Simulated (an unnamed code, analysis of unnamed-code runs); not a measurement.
# V_Cl in SrCl2 (Fm-3m), charge 0, part 2 of 2

How does the lattice of SrCl2 (Fm-3m) respond to V_Cl at charge 0, and which states lie at the filling edge? The model is a cell of 48 host atoms with 1 Cl taken out.

unnamed code; plane-wave PAW DFT, r2SCAN; relaxation and single points of a defect supercell.

So far: The starting structure; Relaxation, r2SCAN.

## Step 3: Single point on the relaxed structure

Level of this step: plane-wave PAW DFT, r2SCAN; single point of a neutral defect supercell on the structure relaxed with r2SCAN (unnamed code).

This run also reports how far each state near the gap is spread, and the spin density at the nuclei.

File q0_M1.point/input.yaml:

```yaml
crystal:
  checkpoint: "../q0_M1.relax_smeared.run"
  host: checkpoint
basis:
  ecutwfc: 500
  xc_grid: 2
hamiltonian:
  xc: r2scan
kpoints:
  mp_grid: { grid: [1, 1, 1] }
magnetization:
  spin_polarized: true
  initial_magnetization: 1
  spin_locking: { lock_magnetization: hard }
scf:
  occupations: { method: fermi_dirac, width: 0.01 }
  max_iter: 60
output:
  forces: true
  eigenvalues: true
  charged_corrections:
    epsilon: 3.02
    static_epsilon: 7.8
    defect_position: [0.5, 0.5, 0.25]
  eigenstates: { localisation: true }
  populations: true
  efg: {}
  band_densities: [{ bands: [v1, v1] }, { bands: [c1, c1] }]
  write_density: true
  write_potential: true
  volumetric_format: npy
checkpoint:
  read: "../q0_M1.relax_smeared.run"
  write: "../q0_M1.point.run"
  compress: false
  write_wavefunctions: false
  write_every: 100000
```

On the command line:

```
> dft run input.yaml --threads 4 --pin off --max-ram 7536MiB --backend cpu --events-out ev --progress --plain --runs-dir out
```

Numbers of over 12 decimals in the logs are rounded to 6 here.

Output:

```text
[...]
crystal.checkpoint: the structure is that of <dir>, a `relax` run, at its step 4: its result, under r2scan at a charge of 0 e; 47 atoms read, 0 with a starting moment; crystal.structure_sha256 for this input is
Sr: output.efg is read without spin–orbit coupling, which moves field gradients at and beside such atoms by some per cent and up to a factor of two; PAW files take it under magnetization.noncollinear and magnetization.spin_orbit
[...]
Crystal: 47 atoms, lattice volume = 1368.742 Å³
Basis set: ecut = 500 eV, 34881 PW (Γ), exchange–correlation on 180×180×180 points (8 copies of the dense FFT grid, shifted against one another)
Bands: 236, of which v1, the nominal top of the filled ones, is band 189 counted from 1 (188 counted from 0)
Symmetry: 1 space group operations
[...]
k-points: 1
[...]
Stability of the state it starts from, as read at its close in the collinear treatment: not read, because the mixer in use, unlike msr1, does not test its closes by its own steps (another_mixer); its run was given moments
Starting moments: Σ|m| = 1 μB on 47 of 47 sites; this step starts from the density that it was given
[...]
SCF iter   1: F=—  HF=-90602.991958 eV  |F-HF|=—  |Δ(HF+E_count)|=         —  Δρ=2.66e-7 (↑2.66e-7 ↓2.61e-7)  dr2=8.24e-9  dr2_τ=1.88e-11  dr2_m=2.86e-11  M=1.000 μB ∫|m|=1.038 μB  β_m=1.20  ethr=6.93e-12  ⟨swp⟩=4.0  Hψ=1193  notcnv=0
[...]
SCF iter   2: F=-90602.991958 eV  HF=-90602.991958 eV  |F-HF|=4.77e-9  |Δ(HF+E_count)|=   3.14e-9  Δρ=2.03e-7 (↑2.02e-7 ↓2.03e-7)  dr2=5.54e-9  dr2_τ=1.10e-11  dr2_m=2.82e-12  M=1.000 μB ∫|m|=1.038 μB  ethr=2.19e-12  ⟨swp⟩=8.0  Hψ=2342  notcnv=0
SCF 1 converged in 2 iterations: F = -90602.991958 eV  dr2 = 5.54e-9
[...]
this state was not tested for a lower state beside it, because the mixer in use, unlike msr1, does not test its closes by its own steps (another_mixer; see scf.mixing.algorithm and scf.lower_state_search)
SCF converged after 2 iterations
Magnetization: 1.0000 μB (189.0000 up, 188.0000 down)
Absolute magnetization: 1.0371 μB (∫|ρ↑−ρ↓|, with the PAW one-centre terms)
[...]
Per-site moments (μB) at R_I (Å): [(0.000852635, 1.245135), (0.000853642, 1.246631), (0.000859553, 1.245749), [... 44 left out ...]
Free energy (F): -90602.991958 eV
[...]
Internal energy: -90602.991958 eV  (E = F + TS)
E sigma→0 (E₀):  -90602.991958 eV
Fermi energy:    7.365486 (↑ 7.665995, ↓ 5.187240) eV
[...]
--- Forces (eV/Å), atoms counted from 1 ---
  atom   1  Sr    -0.00227622    -0.00154153    -0.00550778
  atom   2  Sr    -0.00293974    -0.00278947    -0.00287410
  [... 4 atoms left out ...]
  atom   7  Sr     0.00401710     0.00166181     0.00020808
  [... 2 atoms left out ...]
  atom  10  Sr     0.00063992    -0.00318277     0.00217226
  atom  11  Sr    -0.00023234     0.00390112    -0.00224506
  [... 4 atoms left out ...]
  atom  16  Sr    -0.00131887    -0.00145211     0.00061472
  [... 20 atoms left out ...]
  atom  37  Cl    -0.00272155    -0.00276323     0.00267415
  atom  38  Cl    -0.00084836     0.00085597    -0.00482891
  [... 2 atoms left out ...]
  atom  41  Cl     0.00140267     0.00009313    -0.00251393
  [... 1 atom left out ...]
  atom  43  Cl    -0.00560934    -0.00177443    -0.00050229
  [... 2 atoms left out ...]
  atom  46  Cl     0.00099024     0.00369409     0.00000076
  atom  47  Cl     0.00305498     0.00152924     0.00281668
  max |Σ_I F_I| component: 2.83e-4 eV/Å
--- PAW observables at the nuclei: V_zz in 10²¹ V/m², potentials from the cell's mean, atoms counted from 1 ---
  [... 12 lines on atoms farther from the defect left out ...]
  atom   7  Sr V_zz =    +2.155076   η = 0.0101   by run symmetry: allowed
            electrostatic potential = -5504.616547 V   contact ρ = 400755.572826 e/Å³   contact ρ_s (e/Å³): all electrons +1.224851, valence +1.181957
  [... 4 lines on atoms farther from the defect left out ...]
  atom  10  Sr V_zz =    +2.137239   η = 0.0222   by run symmetry: allowed
[...]
atom  11  Sr V_zz =    +2.122459   η = 0.0042   by run symmetry: allowed
[...]
atom  16  Sr V_zz =    +2.146594   η = 0.0092   by run symmetry: allowed
[...]
atom  37  Cl V_zz =    +1.153303   η = 0.0414   by run symmetry: allowed
[...]
atom  38  Cl V_zz =    +1.148069   η = 0.0355   by run symmetry: allowed
[...]
atom  41  Cl V_zz =    +1.134520   η = 0.0297   by run symmetry: allowed
[...]
atom  43  Cl V_zz =    +1.149683   η = 0.0467   by run symmetry: allowed
[...]
atom  46  Cl V_zz =    +1.146026   η = 0.0258   by run symmetry: allowed
[...]
atom  47  Cl V_zz =    +1.152036   η = 0.0224   by run symmetry: allowed
[...]
--- Band table (eV) ---
[...]
--- Löwdin populations: 47 sites ---
  site symbol       q [e]    m [muB]
     0     Sr      8.3400     0.0015
     1     Sr      8.3400     0.0014
  [... 4 atoms left out ...]
     6     Sr      8.4313     0.1195
  [... 2 atoms left out ...]
     9     Sr      8.4292     0.1169
    10     Sr      8.4287     0.1163
  [... 4 atoms left out ...]
    15     Sr      8.4295     0.1173
  [... 20 atoms left out ...]
    36     Cl      7.7443     0.0088
    37     Cl      7.7443     0.0088
  [... 2 atoms left out ...]
    40     Cl      7.7444     0.0087
  [... 1 atom left out ...]
    42     Cl      7.7442     0.0088
  [... 2 atoms left out ...]
    45     Cl      7.7443     0.0088
    46     Cl      7.7443     0.0087
  spilling = 0.008223 (of n_electrons = 377.000000)
--- Band densities, each state counted as filled ---
  window                                       electrons  max residual (eV)  cut levels
  bands: [v1, v1]                    1.000000 + 1.000000             2.4e-4           0
  bands: [c1, c1]                    1.000000 + 1.000000             3.8e-4           2
```

Wall time 11 s (4 threads of AMD EPYC 9R45, shared host); peak memory 2.9 GiB.

From eigenstates.tsv, first k-point; energies on the run's zero. The participation number counts the atoms that a state is spread over, of 47; bands count from 0.

| spin | band | energy (eV) | occupation | participation | largest share on | share |
| --- | --- | --- | --- | --- | --- | --- |
| down | 182 | 2.250 | 1.00 | 20.8 | Cl23 | 0.07 |
| down | 183 | 2.251 | 1.00 | 21.3 | Cl41 | 0.07 |
| down | 184 | 2.253 | 1.00 | 13.4 | Cl40 | 0.12 |
| down | 185 | 2.481 | 1.00 | 29.9 | Cl35 | 0.04 |
| down | 186 | 2.481 | 1.00 | 30.8 | Cl36 | 0.04 |
| down | 187 | 2.481 | 1.00 | 30.7 | Cl25 | 0.04 |
| down | 188 | 7.883 | 0.00 | 16.7 | Sr7 | 0.10 |
| down | 189 | 8.517 | 0.00 | 42.8 | Sr7 | 0.04 |
| down | 190 | 8.517 | 0.00 | 43.0 | Sr15 | 0.04 |
| down | 191 | 8.518 | 0.00 | 42.5 | Sr9 | 0.03 |
| down | 192 | 8.802 | 0.00 | 39.4 | Sr7 | 0.05 |
| up | 183 | 2.247 | 1.00 | 19.3 | Cl30 | 0.09 |
| up | 184 | 2.251 | 1.00 | 13.3 | Cl34 | 0.12 |
| up | 185 | 2.478 | 1.00 | 29.8 | Cl35 | 0.04 |
| up | 186 | 2.478 | 1.00 | 30.8 | Cl36 | 0.04 |
| up | 187 | 2.478 | 1.00 | 30.6 | Cl25 | 0.04 |
| up | 188 | 6.848 | 1.00 | 9.8 | Sr7 | 0.15 |
| up | 189 | 8.494 | 0.00 | 42.2 | Sr7 | 0.04 |
| up | 190 | 8.494 | 0.00 | 42.3 | Sr7 | 0.04 |
| up | 191 | 8.496 | 0.00 | 41.9 | Sr11 | 0.04 |
| up | 192 | 8.651 | 0.00 | 45.8 | Cl35 | 0.03 |
| up | 193 | 9.100 | 0.00 | 26.4 | Sr7 | 0.07 |

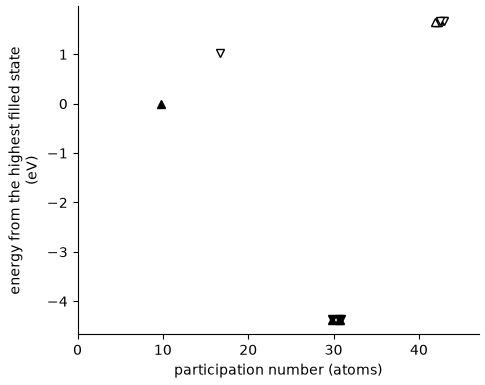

States next to the filling edge at the first k-point: energy against spread. Filled marks are occupied, open marks empty; triangles up and down are the spins.

Under r2SCAN at the zone centre alone, the highest filled state is spin up, spread over 10 of 47 atoms, and the lowest empty one, 1.03 eV above it, is spin down, spread over 17 of 47 atoms.

Löwdin populations of the atoms near the centre, and their excess over far atoms of the same element, which can also hold differences between inequivalent host sites (the log counts sites from 0):

| atom | distance from the centre (Å) | electrons | excess |
| --- | --- | --- | --- |
| Sr7 | 3.02 | 8.431 | 0.091 |
| Sr16 | 3.02 | 8.429 | 0.089 |
| Sr11 | 3.03 | 8.429 | 0.089 |
| Sr10 | 3.03 | 8.429 | 0.089 |
| Cl47 | 3.44 | 7.744 | 0.000 |
| Cl46 | 3.44 | 7.744 | 0.000 |
| Cl41 | 3.44 | 7.744 | 0.000 |
| Cl38 | 3.44 | 7.744 | 0.000 |

The atoms' spheres hold 0.19 of the 1 μB, none over 0.03 μB.

Contact couplings A = (2/3) μ0 ge μB gN μN ρs / (2S h), for each element's most abundant magnetic isotope:

| atom | isotope | distance from the centre (Å) | contact spin density (e/Å³) | A (MHz) |
| --- | --- | --- | --- | --- |
| Sr7 | 87Sr | 3.02 | 1.22 | -35.3 |
| Sr16 | 87Sr | 3.02 | 1.19 | -34.2 |
| Sr10 | 87Sr | 3.03 | 1.18 | -34.0 |
| Sr11 | 87Sr | 3.03 | 1.17 | -33.6 |
| Cl37 | 35Cl | 3.45 | 0.469 | 30.5 |
| Cl38 | 35Cl | 3.44 | 0.468 | 30.4 |
| Cl43 | 35Cl | 3.45 | 0.468 | 30.4 |
| Cl47 | 35Cl | 3.44 | 0.467 | 30.3 |
| Cl46 | 35Cl | 3.44 | 0.467 | 30.3 |
| Cl41 | 35Cl | 3.44 | 0.465 | 30.2 |

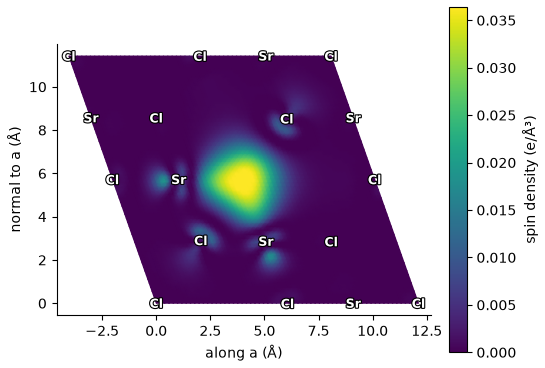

Spin density in the ac plane at fractional y = 0.500, through the centre, with atoms of Sr and Cl within 0.45 Å of it.

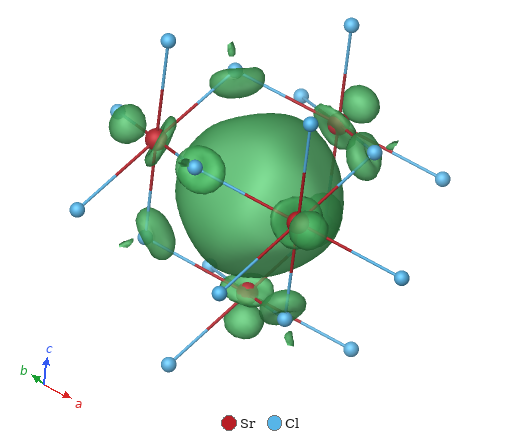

Surface of spin density = 0.0054 e/Å³, which holds about 70 % of the integral of its size. Atoms within 5.5 Å of the centre are drawn.

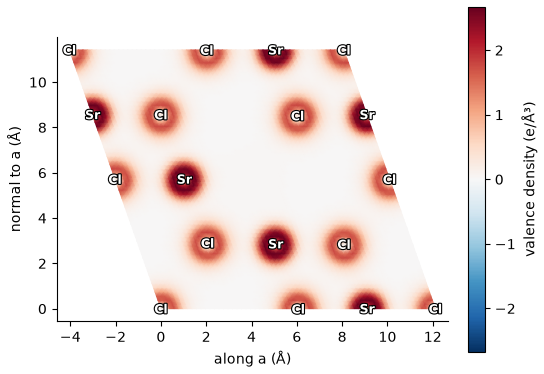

Valence density in the ac plane at fractional y = 0.500, through the centre, with atoms of Sr and Cl within 0.45 Å of it. It is the smooth field of the valence electrons, not physical close to the nuclei.

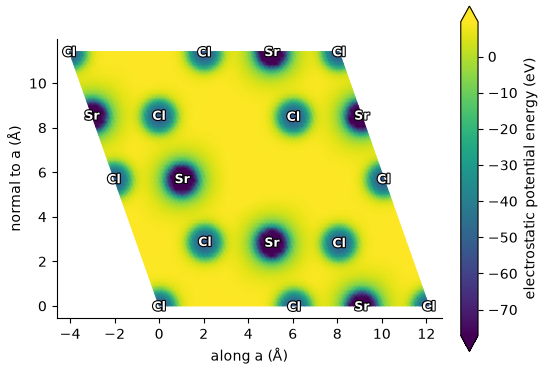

Electrostatic potential energy in the ac plane at fractional y = 0.500, through the centre, with atoms of Sr and Cl within 0.45 Å of it. With pseudopotentials it is smooth inside the atoms' cores, unlike the true potential.

From the caveats of place-levels on the r2SCAN run of this state at the zone centre alone, each cut to its opening words:

- charge 0 (1 μB): its only k-point is the zone centre, where a defect's energies can be off by tenths of an eV or more
- charge 0 (1 μB): flagged: stability check not made

## Step 4: Summary of results

```yaml
charge: 0
total_moment: 1.00 μB, locked in the input
energy_gained_in_the_first_finished_relaxation_of_this_state_as_set_up: 0.22 eV, from the randomly displaced start
largest_displacement_from_the_ideal_sites: 0.06 Å
atoms_nearest_to_the_centre: Sr 3.02, Sr 3.02, Sr 3.03, Sr 3.03, Cl 3.44, Cl 3.44, Cl 3.44, Cl 3.44, Cl 3.45, Cl 3.45 Å
highest_filled_state_at_the_first_k_point: spin up, spread over 10 of 47 atoms
lowest_empty_state_at_the_first_k_point: 1.03 eV above it, spin down, spread over 17 of 47 atoms
largest_contact_hyperfine_coupling: -35 MHz (87Sr, Sr7)
```

What this shows: At charge 0 the cell relaxes by 0.22 eV from its start (a figure that depends in part on that start) in its first finished relaxation; after the last one (r2SCAN) atoms stand up to 0.06 Å from the ideal sites; at the first k-point the highest filled state is spread over 10 of 47 atoms and the lowest empty one lies 1.03 eV above it. place-levels (r2SCAN) holds charge 0 at 1 μB, and puts (+1/0) at 4.81 eV above the valence top, with a gap of 5.94 eV. The energy fell by 0.216 eV from the randomly displaced start; against the sites as typed, Cl47 ends farthest off, by 0.06 Å, once the mean shift is taken out. What this leaves open: sampling at the zone centre alone can move energies of charged and open-shell states by tenths of an eV or more in cells of this size; r2SCAN makes the gap too small and tends to spread out bound carriers.

[Logs are printed without paths, hosts, clocks, repeated set-up lines and the standing remarks that a program may print on its own settings, such as how far it seeks lower states.]

[Hosts, paths, dates, database ids (printed as entryN), source tags and the programs' standing remarks are cut or masked in the printed files.]

[A defect's name tells the site on which it was built; relaxed atoms can leave that site.]

[For some hosts the program warned that the k-mesh of the response run may be too coarse for force constants and the static dielectric constant; such warnings are not shown here.]
